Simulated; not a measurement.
# Charge state −2 of V_Si in SiO2 (P3_221), part 2 of 2

Aim: the structure, spin and electronic states of V_Si in SiO2 (P3_221) with charge −2. The model is a cell of 72 host atoms with 1 Si taken out.

Plane-wave PAW DFT, PBEsol; relaxation and single points of a defect supercell at fixed charge in a uniform background.

So far: The starting structure; Geometry, PBEsol.

## (2) Geometry, PBEsol (continued)

Level of this step: plane-wave PAW DFT, PBEsol; relaxation of all atoms of a defect supercell at fixed charge in a uniform background; PAW set soft_1.

Relaxation path:

| step | energy less that of the first step (eV) | largest force component (eV/Å) |
| --- | --- | --- |
| 1 | 0.0000 | 4.2375 |
| 2 | -2.0100 | 2.6262 |
| 3 | -3.5059 | 0.5410 |
| 4 | -3.6879 | 0.2546 |
| 5 | -3.6379 | 0.5611 |
| 6 | -3.7651 | 0.1657 |
| 7 | -3.7746 | 0.0353 |
| 8 | -3.7759 | 0.0082 |

Relaxation step 5 was tried and not accepted.

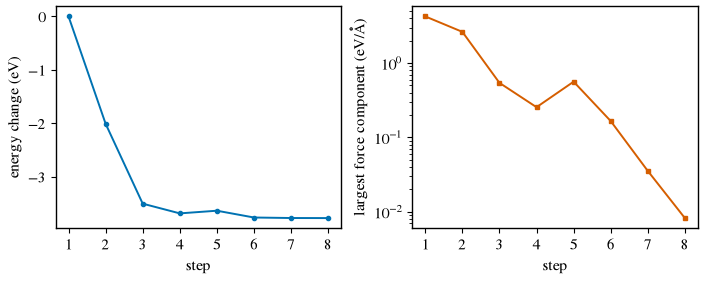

Energy and largest force along the relaxation.

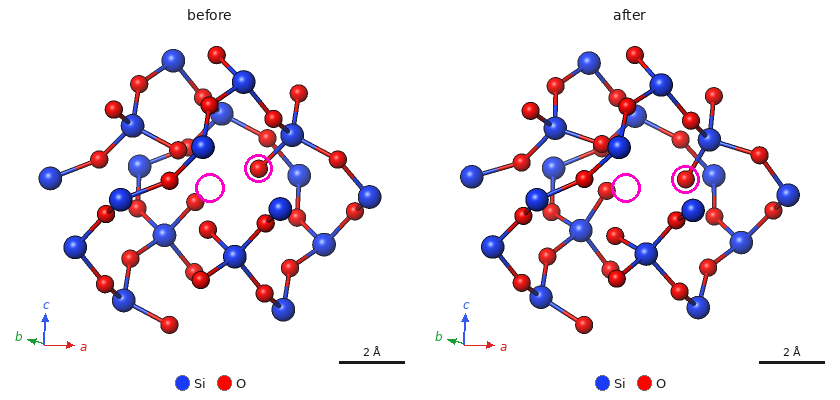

Before and after: the atoms that start within 5 Å of the centre. O16, which moves most, is ringed if it is among them. A ring with no atom in it marks the empty centre.

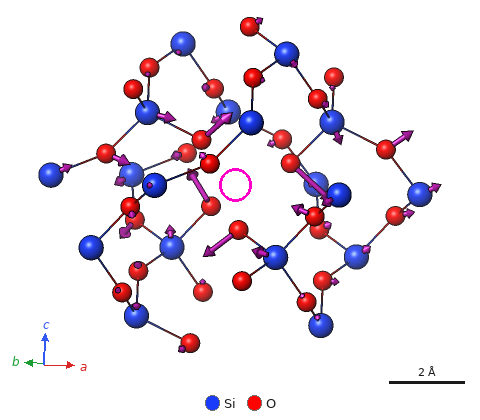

Displacements in the relaxation from the typed sites near the centre, exaggerated, the mean shift taken out; the longest in the cell stands for 0.48 Å. A ring marks the centre wherever it is empty.

The atoms that moved most (Å, from the sites as typed, ahead of the random displacement, the mean shift of all atoms taken out):

| atom | dx | dy | dz | length |
| --- | --- | --- | --- | --- |
| O16 | 0.367 | -0.012 | -0.303 | 0.477 |
| O5 | -0.189 | 0.309 | 0.300 | 0.470 |
| O14 | 0.229 | -0.183 | 0.243 | 0.381 |
| O7 | -0.272 | 0.105 | -0.238 | 0.376 |
| O50 | 0.203 | 0.010 | 0.155 | 0.255 |
| O24 | -0.091 | 0.177 | -0.153 | 0.251 |
| O52 | 0.173 | -0.094 | -0.066 | 0.208 |
| O22 | -0.166 | 0.101 | 0.064 | 0.205 |

The largest force component ends at 0.0082 eV/Å, within the tolerance of 0.02 eV/Å. The energy fell by 3.78 eV, counted from the randomly displaced start.

Neighbours of the ideal centre at the end:

| atom | distance (Å) |
| --- | --- |
| O7 | 1.747 |
| O14 | 1.751 |
| O5 | 1.872 |
| O16 | 1.884 |
| Si10 | 2.909 |
| Si3 | 2.913 |
| Si20 | 3.049 |
| Si45 | 3.058 |

## (3) Levels and charges at this geometry

Defect states can disperse in a cell of this size, so the energy is taken again at a 2×2×2 shifted mesh, on the relaxed structure. This run also reports how far each state near the gap is spread.

The sampling is now a 2×2×2 shifted mesh.

File qm2.point/input.yaml:

```yaml
crystal:
  checkpoint: "../qm2.relax_smeared.run"
  host: checkpoint
total_charge: -2
basis:
  ecutwfc: 420
  xc_grid: 2
hamiltonian:
  xc: pbesol
  pseudopotentials: { kind: paw, paw: { folder: soft_1 }, xc_functional: pbe }
kpoints:
  mp_grid: { grid: [2, 2, 2], shift: [0.5, 0.5, 0.5] }
scf:
  occupations: { method: fermi_dirac, width: 0.01 }
  max_iter: 80
output:
  forces: true
  eigenvalues: true
  charged_corrections:
    epsilon: [2.49, 2.49, 2.52]
    static_epsilon: [4.63, 4.63, 4.85]
    defect_position: [0.264869, 0.264869, 0.5]
  eigenstates: { localisation: true }
  populations: true
  band_densities: [{ bands: [v1, v1] }, { bands: [c1, c1] }]
  write_density: true
  write_potential: true
  volumetric_format: npy
checkpoint:
  read: "../qm2.relax_smeared.run"
  write: "../qm2.point.run"
  compress: false
  write_wavefunctions: false
  write_every: 100000
```

On the command line:

```bash
$ dft run input.yaml --threads 8 --pin off --max-ram 22609MiB --backend cpu --events-out ev --progress --plain --runs-dir out
```

Numbers of over 12 decimals in the logs are rounded to 6 here.

Output:

```text
[...]
crystal.checkpoint: the structure is that of <dir>, a `relax` run, at its step 8: its result, under pbesol at a charge of -2 e; 71 atoms read, 0 with a starting moment; crystal.structure_sha256 for this input is
[...]
Crystal: 71 atoms, lattice volume = 923.038 Å³
Basis set: ecut = 420 eV, 18049 PW (Γ), exchange–correlation on 144×144×150 points (8 copies of the dense FFT grid, shifted against one another)
Bands: 262, of which v1, the nominal top of the filled ones, is band 191 counted from 1 (190 counted from 0)
Symmetry: 1 space group operations
[...]
k-points: 4 of 8 (time reversal used)
[...]
Stability of the state it starts from, as read at its close in the unpolarized treatment: not read negative (Ritz values of 1 − χ₀K, real part plus size of imaginary part, from 1.3 to 1.5, by its mixing steps under no symmetry)
[...]
iter 1 solved again at ethr=1.80e-6 eV; its pass at ethr=3.10e-3 eV (dr2=6.88e-3 eV) is discarded
[...]
SCF iter  37: F=-41273.855656 eV  HF=-41273.855656 eV  |F-HF|=5.61e-8  |Δ(HF+E_count)|=   1.67e-9  Δρ=2.32e-6  dr2=6.45e-8  ethr=2.62e-11  ⟨swp⟩=8.0  Hψ=5650  notcnv=0
SCF 1 converged in 37 iterations: F = -41273.855656 eV  dr2 = 6.45e-8
[...]
SCF converged after 37 iterations
Free energy (F): -41273.855656 eV
[...]
Internal energy: -41273.820066 eV  (E = F + TS)
E sigma→0 (E₀):  -41273.837861 eV
Entropy (-TS):   -0.035590 eV (-0.501 meV/atom)
Fermi energy:    3.441368 eV
[...]
--- Forces (eV/Å), atoms counted from 1 ---
  atom   1  Si    -0.00761136     0.00050495    -0.00045865
  atom   2  Si     0.00364391     0.00079256    -0.00161747
  atom   3  Si     0.00908727    -0.00435352     0.00324537
  [... 1 atom left out ...]
  atom   5  O     -0.00779750    -0.00222448     0.00311939
  [... 1 atom left out ...]
  atom   7  O     -0.00587592     0.00011001    -0.00184711
  [... 2 atoms left out ...]
  atom  10  Si    -0.00233727     0.00285442     0.00022778
  [... 3 atoms left out ...]
  atom  14  O      0.00022062     0.00019557    -0.00247225
  [... 1 atom left out ...]
  atom  16  O      0.00099436    -0.00774926    -0.00160669
  [... 3 atoms left out ...]
  atom  20  Si    -0.00909130     0.00157080    -0.00242313
  [... 1 atom left out ...]
  atom  22  O      0.00368567     0.00052380     0.00159263
  [... 22 atoms left out ...]
  atom  45  Si     0.00063265    -0.00880569     0.00487600
  [... 6 atoms left out ...]
  atom  52  O     -0.00083844     0.00198030    -0.00173029
  [... 19 atoms left out ...]
  max |Σ_I F_I| component: 7.90e-5 eV/Å
[...]
F Makov-Payne    = n/a  (the rows are of the electrons' constant alone; dft place-levels tells what screens the charge)
[...]
--- Band table (eV) ---
[...]
[... further k-points left out ...]
--- Löwdin populations: 71 sites ---
  site symbol       q [e]
     0     Si      2.3073
     1     Si      2.3077
     2     Si      2.3598
  [... 1 atom left out ...]
     4      O      6.6201
  [... 1 atom left out ...]
     6      O      6.6122
  [... 2 atoms left out ...]
     9     Si      2.3598
  [... 3 atoms left out ...]
    13      O      6.6127
  [... 1 atom left out ...]
    15      O      6.6205
  [... 3 atoms left out ...]
    19     Si      2.3643
  [... 1 atom left out ...]
    21      O      6.7425
  [... 22 atoms left out ...]
    44     Si      2.3643
  [... 6 atoms left out ...]
    51      O      6.7424
  [... 19 atoms left out ...]
  spilling = 0.013778 (of n_electrons = 382.000000)
--- Band densities, each state counted as filled ---
  window                                       electrons  max residual (eV)  cut levels
  bands: [v1, v1]                               2.000000             3.9e-9           0
  bands: [c1, c1]                               2.000000             3.7e-9           0
```

Run time: 92 s. Hardware: 8 threads of Arm Neoverse V2, shared host; peak memory 4.3 GiB.

The column dr2 measures how far the density is from self-consistency, as an energy; F and HF (Harris–Foulkes) agree once it is small.

Under PBEsol at a 2×2×2 shifted mesh the largest force component on this structure is 0.02 eV/Å.

From eigenstates.tsv, first k-point; energies on the run's zero. The participation number counts the atoms that a state is spread over, of 71; bands count from 0.

| spin | band | energy (eV) | occupation | participation | largest share on | share |
| --- | --- | --- | --- | --- | --- | --- |
| both | 186 | 3.024 | 2.00 | 6.2 | O16 | 0.22 |
| both | 187 | 3.110 | 2.00 | 3.6 | O5 | 0.37 |
| both | 188 | 3.221 | 2.00 | 5.5 | O5 | 0.26 |
| both | 189 | 3.427 | 1.62 | 4.2 | O7 | 0.36 |
| both | 190 | 3.435 | 1.30 | 5.5 | O5 | 0.25 |
| both | 191 | 3.438 | 1.17 | 5.6 | O5 | 0.22 |
| both | 192 | 8.461 | 0.00 | 62.7 | O59 | 0.03 |
| both | 193 | 9.125 | 0.00 | 55.1 | O33 | 0.04 |
| both | 194 | 9.171 | 0.00 | 49.4 | O8 | 0.04 |
| both | 195 | 9.382 | 0.00 | 54.3 | O69 | 0.04 |
| both | 196 | 9.806 | 0.00 | 53.5 | O40 | 0.04 |

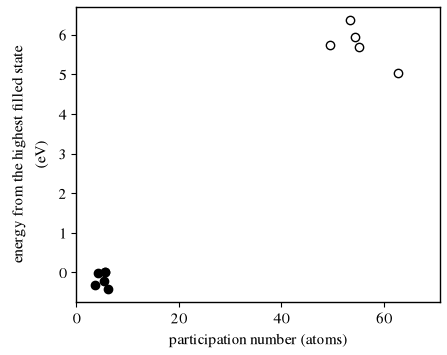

States next to the filling edge at the first k-point: energy against spread. Filled marks are occupied, open marks empty.

Löwdin populations of the atoms near the centre, and their excess over far atoms of the same element, which can also hold differences between inequivalent host sites (the log counts sites from 0):

| atom | distance from the centre (Å) | electrons | excess |
| --- | --- | --- | --- |
| O7 | 1.75 | 6.612 | -0.139 |
| O14 | 1.75 | 6.613 | -0.139 |
| O5 | 1.87 | 6.620 | -0.131 |
| O16 | 1.88 | 6.621 | -0.131 |
| Si10 | 2.91 | 2.360 | 0.049 |
| Si3 | 2.91 | 2.360 | 0.049 |
| Si20 | 3.05 | 2.364 | 0.053 |
| Si45 | 3.06 | 2.364 | 0.053 |

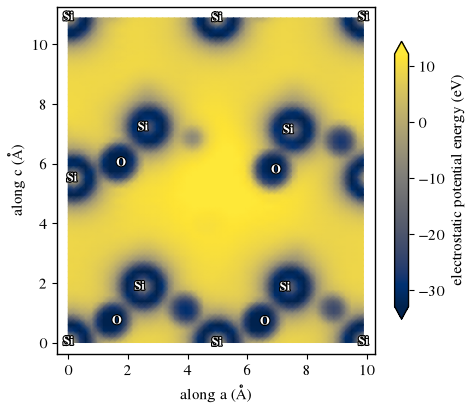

Electrostatic potential energy in the ac plane at fractional y = 0.265, through the centre, with atoms of Si and O within 0.45 Å of it. With pseudopotentials it is smooth inside the atoms' cores, unlike the true potential.

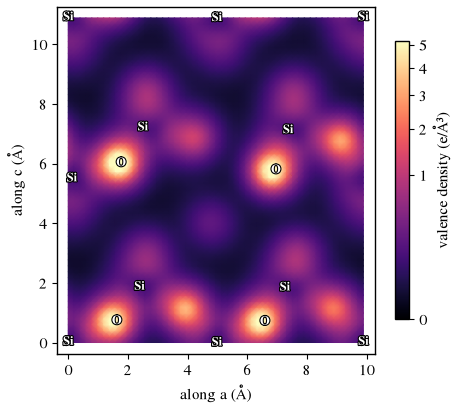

Valence density in the ac plane at fractional y = 0.265, through the centre, with atoms of Si and O within 0.45 Å of it. It is the smooth field of the valence electrons, not physical close to the nuclei. The colour scale is stretched toward low values.

## (4) Outcome

| Quantity | Value |
| --- | --- |
| charge | −2 |
| total moment | none, the run has no spin polarisation |
| energy over the lowest state of this charge, uncorrected | 0.45 eV |
| energy gained in the first finished relaxation of this state as set up | 3.78 eV, from the randomly displaced start |
| largest displacement from the ideal sites | 0.48 Å |
| atoms nearest to the centre | O 1.75, O 1.75, O 1.87, O 1.88, Si 2.91, Si 2.91 Å |
| states at the filling edge | filled in part |

In words: At charge −2 the cell relaxes by 3.78 eV from its start (a figure that depends in part on that start) in its first finished relaxation; after the last one (PBEsol) atoms stand up to 0.48 Å from the ideal sites. Another run of this charge, with another spin or start, lies 0.45 eV lower under PBEsol at a 2×2×2 shifted mesh, so this is not the ground state. The energy fell by 3.776 eV from the randomly displaced start; against the sites as typed, O16 ends farthest off, by 0.48 Å, once the mean shift is taken out. Under PBEsol at a 2×2×2 shifted mesh, some levels at the filling edge are filled in part, under a smearing of 0.01 eV. Fixed occupations did not converge here, and a width of 0.01 eV did. Keep in mind: PBEsol makes the gap too small and tends to spread out bound carriers.

[Logs are printed without paths, hosts, clocks, repeated set-up lines and the standing remarks that a program may print on its own settings, such as how far it seeks lower states.]

[Hosts, paths, dates, database ids (printed as entryN), source tags and the programs' standing remarks are cut or masked in the printed files.]

[A defect's name tells the site on which it was built; relaxed atoms can leave that site.]

[For some hosts the program warned that the k-mesh of the response run may be too coarse for force constants and the static dielectric constant; such warnings are not shown here.]
